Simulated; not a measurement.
# Simulated XPS, UPS and emission spectra of Tc, part 2 of 3

What would valence photoemission of Tc look like, and what sets its shape?

DFT, r2SCAN, plane-wave PAW, default files, scalar-relativistic (the session's first sound run).

So far. Step 2 (Self-consistent run, DOS and bands): At the Fermi level the DOS is 3.12 states/eV a cell, and on the broadened curves Tc 4d holds 90 % of the total there.

### 3. With spin–orbit coupling

This step: DFT, r2SCAN, plane-wave PAW, default files, with spin-orbit coupling.

Spin–orbit coupling splits and shifts levels of heavy atoms, so the bands are solved again with spinors.

File input.yaml:

```yaml
crystal:
  lattice:
    - [2.7393552909, 0.0, 0.0]
    - [-1.3696776454, 2.3723512719, 0.0]
    - [0.0, 0.0, 8.76968444]
  atoms:
    - { symbol: Tc, position: [0.6666666667, 0.3333333333, 0.75] }
    - { symbol: Tc, position: [0.0, 0.0, 0.5] }
    - { symbol: Tc, position: [0.3333333333, 0.6666666667, 0.25] }
    - { symbol: Tc, position: [0.0, 0.0, 0.0] }
kpoints:
  mp_grid: { grid: [18, 18, 4] }
  band_path:
    path:
      - [[0.0, 0.0, 0.0], [0.5, 0.0, 0.0], [0.333333, 0.333333, 0.0], [0.0, 0.0, 0.0], [0.0, 0.0, 0.5], [0.5, 0.0, 0.5], [0.333333, 0.333333, 0.5], [0.0, 0.0, 0.5]]
      - [[0.5, 0.0, 0.5], [0.5, 0.0, 0.0]]
      - [[0.333333, 0.333333, 0.5], [0.333333, 0.333333, 0.0]]
    npoints: 10
scf:
  occupations: { method: fermi_dirac, width: 0.05 }
  n_extra_bands: 24
hamiltonian:
  xc: r2scan
  pseudopotentials: { kind: paw_fr }
output:
  forces: true
  stress: true
  dos:
    projected: true
    de: 0.05
    e_range: [-28, 12]
    nscf_kmesh: { grid: [24, 24, 8] }
    method: { smearing: { sigma: 0.08, scheme: gaussian } }
  fatbands: true
magnetization:
  noncollinear: true
  spin_orbit: true
```

Command:

```
$ dft run input.yaml --threads 2 --pin off --max-ram 4096MiB --backend cpu --events-out ev --progress --plain --runs-dir out
```

Numbers of over 12 decimals in the logs are rounded to 6 here.

The program printed:

```text
[...]
non-collinear run that drives no moment, with spin-orbit: no starting moment large enough to seed its density (crystal.atoms[].spin), no starting occupations that ask for one, no magnetisation constraint and no magnetic field, so the semilocal B_xc is pinned to zero
Crystal: 4 atoms, lattice volume = 56.992 Å³
Basis set: ecut = 500 eV, 1399 PW (Γ), exchange–correlation on 80×80×256 points (64 copies of the dense FFT grid, shifted against one another)
Bands: 84, of which v1, the nominal top of the filled ones, is band 60 counted from 1 (59 counted from 0)
Symmetry: 24 space group operations + 24 with time reversal
[...]
k-points: 111 of 1296
Projection manifold: j_resolved (fully-relativistic pseudo-atomic orbitals)
[...]
SCF iter   1: F=—  HF=-21611.604888 eV  |F-HF|=—  |Δ(HF+E_count)|=         —  Δρ=6.17e-2  dr2=2.02e0  dr2_τ=6.22e-2  dr2_m=0.00e0 (ungated)  ethr=3.10e-3  |M|=0.00e0 ∫|m|=0.00e0 μB  |m|>n=0.0e0 m-floor=0.0e0 τ_xc=0.0e0  β_m=0.30  ⟨swp⟩=5.5  Hψ=20541  notcnv=0  defer=694
[...]
spin=Noncollinear: Kerker preconditioning applied to the charge; magnetization (m_x, m_y, m_z) channels mix plain (no charge-response kernel on spin).
SCF iter   2: F=—  HF=-21611.237411 eV  |F-HF|=—  |Δ(HF+E_count)|=   3.67e-1  Δρ=4.01e-2  dr2=8.40e-1  dr2_τ=9.89e-3  dr2_m=0.00e0 (ungated)  ethr=3.10e-3  |M|=0.00e0 ∫|m|=0.00e0 μB  |m|>n=0.0e0 m-floor=0.0e0 τ_xc=0.0e0  β_m=0.56  ⟨swp⟩=2.0  Hψ=6011  notcnv=0  defer=1328
[...]
SCF iter   8: F=-21611.048507 eV  HF=-21611.048507 eV  |F-HF|=6.44e-9  |Δ(HF+E_count)|=   2.42e-7  Δρ=1.12e-5  dr2=7.22e-8  dr2_τ=1.75e-9  dr2_m=0.00e0 (ungated)  ethr=1.67e-10  |M|=0.00e0 ∫|m|=0.00e0 μB  |m|>n=0.0e0 m-floor=0.0e0 τ_xc=0.0e0  ⟨swp⟩=12.2  Hψ=24693  notcnv=0
SCF 1 converged in 8 iterations: F = -21611.048507 eV  dr2 = 7.22e-8
[...]
NSCF: frozen V_eff on 93 k-points
[...]
SCF converged after 8 iterations
Magnetization: |M| = 0.0000 μB,  M = (+0.0000, +0.0000, +0.0000) μB
Absolute magnetization: 0.0000 μB (∫|m|)
  site 0: m = (+0.0000, +0.0000, +0.0000) μB, |m| = 0.0000 μB  (R = 1.12 Å)
  site 1: m = (+0.0000, +0.0000, +0.0000) μB, |m| = 0.0000 μB  (R = 1.12 Å)
  site 2: m = (+0.0000, +0.0000, +0.0000) μB, |m| = 0.0000 μB  (R = 1.12 Å)
  site 3: m = (+0.0000, +0.0000, +0.0000) μB, |m| = 0.0000 μB  (R = 1.12 Å)
Free energy (F): -21611.048507 eV
[...]
Internal energy: -21611.019808 eV  (E = F + TS)
E sigma→0 (E₀):  -21611.034157 eV
Entropy (-TS):   -0.028699 eV (-7.175 meV/atom)
Fermi energy:    22.490807 eV
[...]
--- Stress (GPa, compression-positive) ---
       -0.771018       0.000000       0.000000
        0.000000      -0.771018      -0.000000
        0.000000      -0.000000      -0.374574
  P = ⅓ Tr σ = -0.6389 GPa (-6.389 kbar)
--- Band table (eV; the first three rows and the last of 111) ---
  k-point 0: bands = [... 56 lower, 21.1319, 21.1319, 21.2562, 21.2562, 21.3424, 21.3424, 22.7543, 22.7543, ... 20 higher]
  k-point 1: bands = [... 56 lower, 21.1245, 21.1245, 21.1319, 21.1319, 21.2082, 21.2082, 22.9203, 22.9203, ... 20 higher]
  k-point 2: bands = [... 56 lower, 20.9868, 20.9868, 20.9868, 20.9868, 22.3620, 22.3620, 22.3620, 22.3620, ... 20 higher]
  k-point 110: bands = [... 56 lower, 22.3121, 22.3121, 22.4059, 22.4059, 23.2607, 23.2607, 23.3938, 23.3938, ... 20 higher]
```

Run time: 9.4 min. Hardware: 2 threads of Arm Neoverse V2, shared host; peak memory 1.7 GiB; 19 min of CPU time.

This step gave:

* free energy: -21611.0485 eV
* energy at zero smearing: -21611.0342 eV
* smearing term TS: 0.02870 eV
* Fermi energy: 22.49 eV
* pressure: -0.6389 GPa
* DOS at the Fermi level: 3.187 states/eV/cell

The electronic bands at the labelled points (eV, zero at the Fermi level; # counts the bands kept):

```tsv
point	#23	#24	#27	#28	#31	#32	#35	#36
Γ	-1.45	-1.45	-1.23	-1.23	0.27	0.27	0.97	0.97
M	0.05	0.05	2.02	2.02	3.05	3.05	3.20	3.20
K	-1.98	-1.98	-0.10	-0.10	1.34	1.34	2.40	2.40
Γ	-1.45	-1.45	-1.23	-1.23	0.27	0.27	0.97	0.97
A	-1.65	-1.65	-1.50	-1.50	-0.12	-0.12	0.75	0.75
L	-0.15	-0.15	0.56	0.56	2.14	2.14	3.05	3.05
H	-2.02	-2.02	-0.08	-0.08	0.91	0.91	2.57	2.57
A	-1.65	-1.65	-1.50	-1.50	-0.12	-0.12	0.75	0.75
jump to L	-0.15	-0.15	0.56	0.56	2.14	2.14	3.05	3.05
M	0.05	0.05	2.02	2.02	3.05	3.05	3.20	3.20
jump to H	-2.02	-2.02	-0.08	-0.08	0.91	0.91	2.57	2.57
K	-1.98	-1.98	-0.10	-0.10	1.34	1.34	2.40	2.40
```

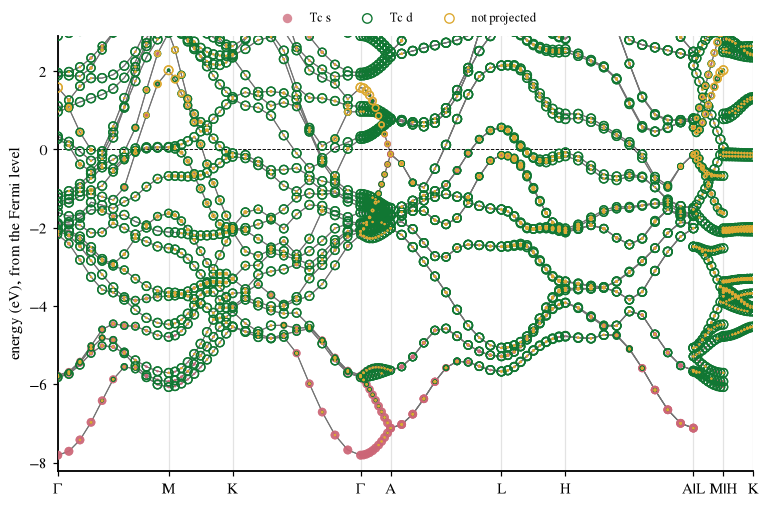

Electronic bands along the path; dots are coloured as in the legend, and their area grows with the weight.

Side by side:

```tsv
quantity	this run	base run	difference
DOS at the Fermi level (states/eV/cell)	3.1872	3.1212	0.0660
```

Of the bands kept, 14 cross the Fermi level on this path (spinor bands, one electron each).

### 4. With PBEsol

This step: DFT, PBEsol, plane-wave PAW, default files, scalar-relativistic.

The run is repeated with PBEsol on the same cell, to see how much the levels hang on the functional.

Edit input.yaml of step 3 so:

```diff
@@ -20,6 +20,6 @@
   occupations: { method: fermi_dirac, width: 0.05 }
-  n_extra_bands: 24
+  n_extra_bands: 12
 hamiltonian:
-  xc: r2scan
-  pseudopotentials: { kind: paw_fr }
+  xc: pbesol
+  pseudopotentials: { kind: paw }
 output:
@@ -32,6 +32,2 @@
     nscf_kmesh: { grid: [24, 24, 8] }
-    method: { smearing: { sigma: 0.08, scheme: gaussian } }
   fatbands: true
-magnetization:
-  noncollinear: true
-  spin_orbit: true
```

The program printed:

```text
[...]
Crystal: 4 atoms, lattice volume = 56.992 Å³
Basis set: ecut = 500 eV, 1399 PW (Γ), exchange–correlation on 40×40×128 points (8 copies of the dense FFT grid, shifted against one another)
Bands: 42, of which v1, the nominal top of the filled ones, is band 30 counted from 1 (29 counted from 0)
Symmetry: 24 space group operations
[...]
k-points: 111 of 1296
[...]
SCF iter   1: F=—  HF=-21351.492741 eV  |F-HF|=—  |Δ(HF+E_count)|=         —  Δρ=6.24e-2  dr2=2.10e0  ethr=3.10e-3  ⟨swp⟩=5.6  Hψ=16089  notcnv=0  defer=72
[...]
SCF iter   6: F=-21350.713968 eV  HF=-21350.713968 eV  |F-HF|=4.53e-8  |Δ(HF+E_count)|=   2.44e-7  Δρ=1.30e-5  dr2=8.17e-8  ethr=1.67e-10  ⟨swp⟩=8.5  Hψ=21126  notcnv=0
SCF 1 converged in 6 iterations: F = -21350.713968 eV  dr2 = 8.17e-8
[...]
SCF converged after 6 iterations
Free energy (F): -21350.713968 eV
[...]
Internal energy: -21350.683541 eV  (E = F + TS)
E sigma→0 (E₀):  -21350.698754 eV
Entropy (-TS):   -0.030427 eV (-7.607 meV/atom)
Fermi energy:    22.421019 eV
[...]
--- Stress (GPa, compression-positive) ---
       -5.214618       0.000000       0.000000
        0.000000      -5.214618      -0.000000
        0.000000      -0.000000      -5.232109
  P = ⅓ Tr σ = -5.2204 GPa (-52.204 kbar)
--- Band table (eV; the first three rows and the last of 111) ---
  k-point 0: bands = [... 26 lower, 20.8771, 21.1339, 21.1339, 21.2378, 21.2378, 22.6684, 22.6684, 23.3928, ... 8 higher]
  k-point 1: bands = [... 26 lower, 21.0236, 21.0236, 21.1162, 21.1162, 21.1596, 22.8243, 22.8243, 23.3470, ... 8 higher]
  k-point 2: bands = [... 26 lower, 20.9176, 20.9176, 20.9176, 20.9176, 22.3517, 22.3517, 23.1293, 23.1293, ... 8 higher]
  k-point 110: bands = [... 26 lower, 20.4914, 20.4914, 22.2922, 22.2922, 23.2055, 23.2055, 24.8592, 24.8592, ... 8 higher]
```

Wall time 31 s (2 threads); peak memory 0.62 GiB; 62 s of CPU time.

Numbers from this step:

```
free energy                                    : -21350.7140 eV
energy at zero smearing                        : -21350.6988 eV
smearing term TS                               : 0.03043 eV
Fermi energy                                   : 22.42 eV
pressure                                       : -5.220 GPa
share of occupied states in no projected shell : 0.0172 of the occupied states in the window
DOS at the Fermi level                         : 3.310 states/eV/cell
```

The electronic bands at the labelled points (eV, zero at the Fermi level; # counts the bands kept):

```tsv
point	#11	#12	#13	#14	#15	#16	#17	#18
Γ	-1.54	-1.28	-1.28	-1.18	-1.18	0.25	0.25	0.98
M	-0.63	0.04	0.05	2.01	2.90	2.93	3.04	3.10
K	-1.89	-1.85	-0.14	-0.14	1.24	1.24	2.28	2.37
Γ	-1.54	-1.28	-1.28	-1.18	-1.18	0.25	0.25	0.98
A	-1.50	-1.50	-1.50	-1.50	-0.06	-0.06	0.71	0.71
L	-0.09	-0.09	0.58	0.58	2.06	2.06	2.95	2.95
H	-1.92	-1.92	-0.12	-0.12	0.79	0.79	2.44	2.44
A	-1.50	-1.50	-1.50	-1.50	-0.06	-0.06	0.71	0.71
jump to L	-0.09	-0.09	0.58	0.58	2.06	2.06	2.95	2.95
M	-0.63	0.04	0.05	2.01	2.90	2.93	3.04	3.10
jump to H	-1.92	-1.92	-0.12	-0.12	0.79	0.79	2.44	2.44
K	-1.89	-1.85	-0.14	-0.14	1.24	1.24	2.28	2.37
```

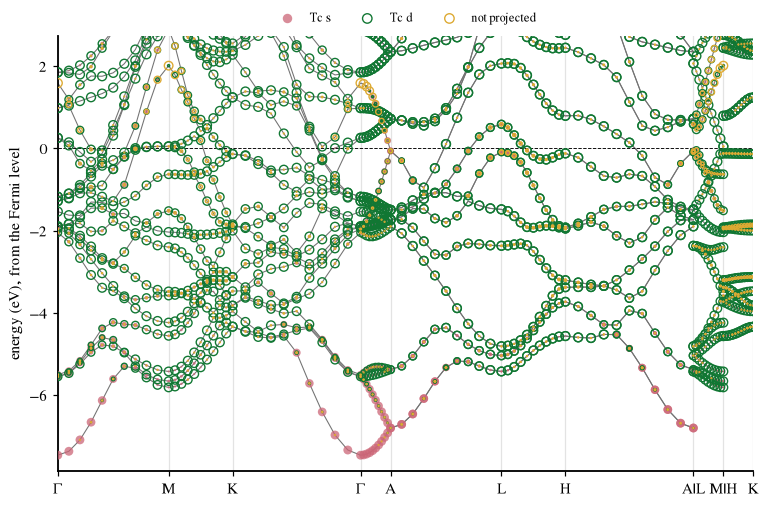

Electronic bands along the path; dots are coloured as in the legend, and their area grows with the weight.

The DOS has structure finer than the step of the table below, so its rows give means over 1 eV, whole bins alone (the curve runs from -8.93 to 8.97 eV). Peaks (eV: height): total -4.6: 7.30, -4.2: 6.40, -2.0: 7.30, -1.3: 6.99; Tc 4d -4.6: 6.15, -2.0: 6.78, -1.3: 6.46, 2.9: 5.99; Tc 5s -5.0: 1.24, -4.2: 0.833, -0.7: 0.371, 5.9: 0.406; Tc 5p* -1.9: 0.227, -0.5: 0.231, 8.5: 0.604.

* holds the states left over by the projection beside any projected weight of its own. Table of DOS by E, zero at the Fermi level; means over each step; values in states/eV/cell:

```tsv
E (eV)	total	Tc 4d	Tc 5s	Tc 5p*
-8	2.9e-4	0	2.9e-4	0
-7	0.156	0.00129	0.153	0.00189
-6	0.645	0.226	0.408	0.0112
-5	4.90	3.77	1.07	0.0573
-4	4.91	4.33	0.488	0.0871
-3	4.12	3.75	0.257	0.114
-2	5.47	5.03	0.282	0.162
-1	5.75	5.22	0.345	0.184
0	3.77	3.38	0.221	0.166
1	3.84	3.55	0.141	0.149
2	3.80	3.60	0.118	0.0833
3	4.98	4.72	0.193	0.0671
4	1.11	0.673	0.311	0.130
5	1.03	0.427	0.375	0.227
6	0.994	0.276	0.376	0.343
7	0.946	0.174	0.327	0.444
8	0.856	0.103	0.267	0.487
```

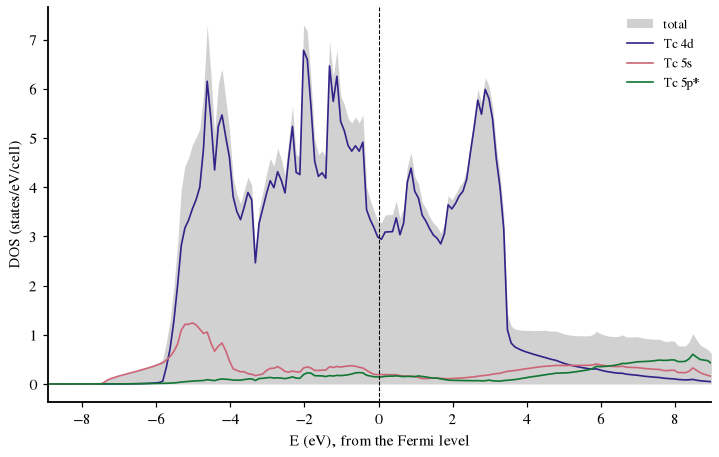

DOS, plotted against E.

Maxima picked by a test of local sharpness, so broad peaks and shoulders can be missing; peaks within 0.45 eV of a curve's cut are left out. Valence peaks, by row:

```tsv
photon energy (eV)	binding energy (eV)	height (% of the maximum within 13 eV)	main shell	its share (%)
21.2	4.35	84.13	Tc 4d	99.65
21.2	1.85	97.81	Tc 4d	99.67
21.2	1.2	100	Tc 4d	99.66
60	4.35	84.85	Tc 4d	98.55
60	1.85	97.78	Tc 4d	99.44
60	1.2	100	Tc 4d	99.4
1487	4.35	86.69	Tc 4d	94.64
1487	1.85	97.69	Tc 4d	97.65
1487	1.2	100	Tc 4d	97.53
5950	4.55	100	Tc 4d	64.15
5950	1.15	94.3	Tc 4d	83.06
8048	4.65	100	Tc 5s	50.89
8048	1.15	82.81	Tc 4d	73.98
```

Spectra as before, but with a recipe of its own (widths, and in some runs the light), which changes peak heights and what is resolved: Gaussian 0.6 eV, Lorentzian 0.2 eV plus 0.05 times the binding energy, linear light, analyser at 0°, Fermi edge at 77 K; some photon energies differ too.

Side by side:

```tsv
quantity	this run	base run	difference
DOS at the Fermi level (states/eV/cell)	3.3104	3.1212	0.189
```

### 5. With LDA

This step: DFT, LDA, plane-wave PAW, default files, scalar-relativistic.

The run is repeated with LDA on the same cell, to see how much the levels hang on the functional.

Edit input.yaml of step 4 so:

```diff
@@ -22,3 +22,3 @@
 hamiltonian:
-  xc: pbesol
+  xc: lda
   pseudopotentials: { kind: paw }
```

The program printed:

```text
[...]
Crystal: 4 atoms, lattice volume = 56.992 Å³
Basis set: ecut = 500 eV, 1399 PW (Γ)
Bands: 42, of which v1, the nominal top of the filled ones, is band 30 counted from 1 (29 counted from 0)
Symmetry: 24 space group operations
[...]
k-points: 111 of 1296
[...]
SCF iter   1: F=—  HF=-21125.775770 eV  |F-HF|=—  |Δ(HF+E_count)|=         —  Δρ=6.02e-2  dr2=1.91e0  ethr=3.10e-3  ⟨swp⟩=5.7  Hψ=16233  notcnv=0  defer=58
[...]
SCF iter   6: F=-21125.053256 eV  HF=-21125.053256 eV  |F-HF|=4.72e-8  |Δ(HF+E_count)|=   5.52e-7  Δρ=1.31e-5  dr2=8.69e-8  ethr=1.67e-10  ⟨swp⟩=8.6  Hψ=21062  notcnv=0
SCF 1 converged in 6 iterations: F = -21125.053256 eV  dr2 = 8.69e-8
[...]
SCF converged after 6 iterations
Free energy (F): -21125.053256 eV
[...]
Internal energy: -21125.022442 eV  (E = F + TS)
E sigma→0 (E₀):  -21125.037849 eV
Entropy (-TS):   -0.030813 eV (-7.703 meV/atom)
Fermi energy:    22.265695 eV
[...]
--- Stress (GPa, compression-positive) ---
      -10.454516       0.000000       0.000000
        0.000000     -10.454516      -0.000000
        0.000000      -0.000000     -10.846333
  P = ⅓ Tr σ = -10.5851 GPa (-105.851 kbar)
--- Band table (eV; the first three rows and the last of 111) ---
  k-point 0: bands = [... 26 lower, 20.7172, 20.9739, 20.9739, 21.0783, 21.0783, 22.5042, 22.5042, 23.2309, ... 8 higher]
  k-point 1: bands = [... 26 lower, 20.8636, 20.8636, 20.9568, 20.9568, 21.0293, 22.6602, 22.6602, 23.1841, ... 8 higher]
  k-point 2: bands = [... 26 lower, 20.7580, 20.7580, 20.7580, 20.7580, 22.2331, 22.2331, 22.9655, 22.9655, ... 8 higher]
  k-point 110: bands = [... 26 lower, 20.3473, 20.3473, 22.1346, 22.1346, 23.0448, 23.0448, 24.7011, 24.7011, ... 8 higher]
```

Elapsed: 31 s, on 2 threads; peak memory 0.61 GiB; 62 s of CPU time.

Numbers from this step:

- free energy: -21125.0533 eV
- energy at zero smearing: -21125.0378 eV
- smearing term TS: 0.03081 eV
- Fermi energy: 22.27 eV
- pressure: -10.59 GPa
- share of occupied states in no projected shell: 0.0168 of the occupied states in the window
- DOS at the Fermi level: 3.317 states/eV/cell

The electronic bands at the labelled points (eV, zero at the Fermi level; # counts the bands kept):

```tsv
point	#11	#12	#13	#14	#15	#16	#17	#18
Γ	-1.54	-1.29	-1.29	-1.18	-1.18	0.24	0.24	0.97
M	-0.63	0.04	0.05	2.06	2.89	2.93	3.08	3.09
K	-1.87	-1.83	-0.14	-0.14	1.23	1.23	2.27	2.37
Γ	-1.54	-1.29	-1.29	-1.18	-1.18	0.24	0.24	0.97
A	-1.50	-1.50	-1.50	-1.50	-0.03	-0.03	0.70	0.70
L	-0.07	-0.07	0.60	0.60	2.06	2.06	2.95	2.95
H	-1.91	-1.91	-0.13	-0.13	0.78	0.78	2.44	2.44
A	-1.50	-1.50	-1.50	-1.50	-0.03	-0.03	0.70	0.70
jump to L	-0.07	-0.07	0.60	0.60	2.06	2.06	2.95	2.95
M	-0.63	0.04	0.05	2.06	2.89	2.93	3.08	3.09
jump to H	-1.91	-1.91	-0.13	-0.13	0.78	0.78	2.44	2.44
K	-1.87	-1.83	-0.14	-0.14	1.23	1.23	2.27	2.37
```

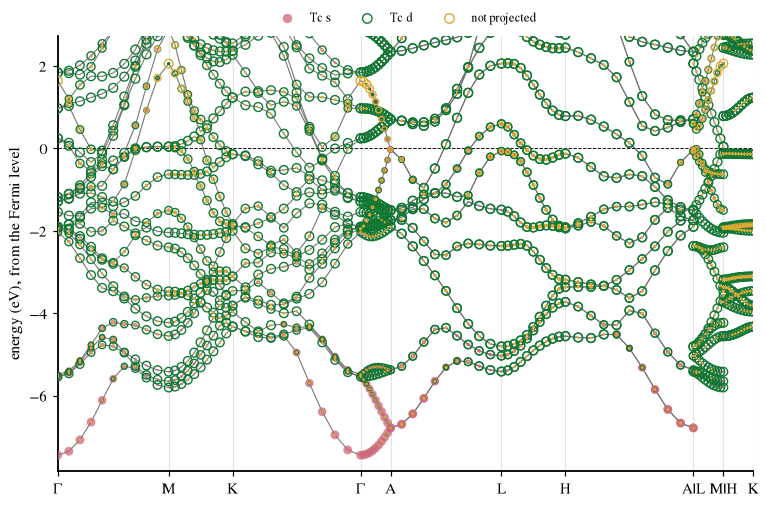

Electronic bands along the path; dots are coloured as in the legend, and their area grows with the weight.

Side by side:

```tsv
quantity	this run	base run	difference
DOS at the Fermi level (states/eV/cell)	3.3174	3.1212	0.196
```

Of the bands kept, 7 cross the Fermi level on this path.

[end of part 2 of 3]

[Logs are printed without paths, hosts, clocks, repeated set-up lines and the standing remarks that a program may print on its own settings, such as how far it seeks lower states.]

[Hosts, paths, dates, database ids (printed as entryN), source tags and the programs' standing remarks are cut or masked in the printed files.]

[Maps of the electrostatic potential energy from the program leave out the sawtooth potential of an applied field or a dipole correction, so their vacuum need not be flat; work functions include it.]

[Peak lists hold at most the 14 tallest peaks of each spectrum; further lines can be left out.]
